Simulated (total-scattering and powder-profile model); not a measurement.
# Peak widths in the powder pattern of CdB₂H₈: size and strain

CdB₂H₈ (space group P4₂nm, No. 102); a = 5.865 Å and c = 6.172 Å (computed by DFT). The lines were simulated for Cu Kα₁ and Kα₂ radiation with everything equal but the crystallites: large ones, ones of 20 nm and 12 nm, and ones with a microstrain of 0.1 %. The left panel shows the shape that the simulation gives one line, without its neighbours; the right one shows the widths of all lines. All widths are those of the Kα₁ line alone; the Kα₂ line beside it widens the peak that is measured.

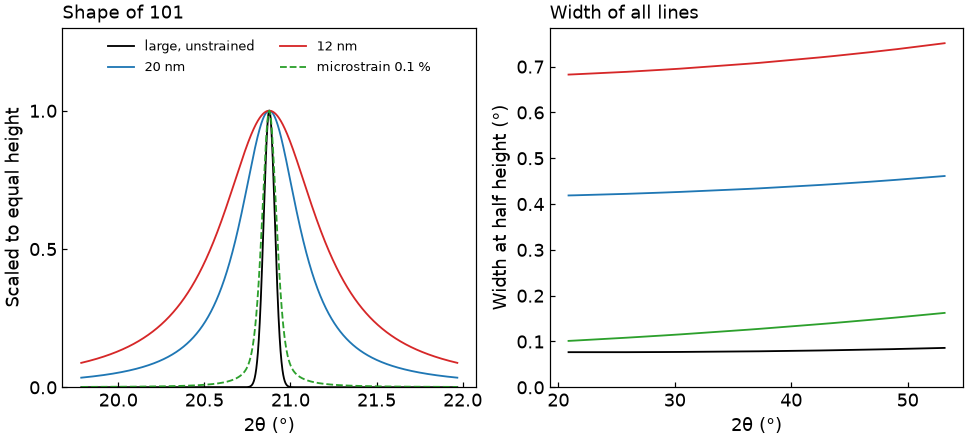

(101) at 20.9° is 0.076° wide for large, unstrained crystallites, which is the instrument's share, and 0.682° for crystallites of 12 nm. Scherrer's formula D = 0.9λ/(β cos θ), with the difference of 0.606° as β, gives 13.3 nm against the 12 nm put in; the two widths don't simply add, since the instrument's part is Gaussian and that of the size Lorentzian. Microstrain, a spread of the lattice constants, broadens lines by 4ε tan θ and so acts most at high angles (0.101° to 0.162° wide over this range at 0.1 %), while the size broadens them by 1/cos θ, nearly evenly at low angles. That difference tells the two apart. Whether CdB₂H₈ takes this structure at room conditions isn't tested here.
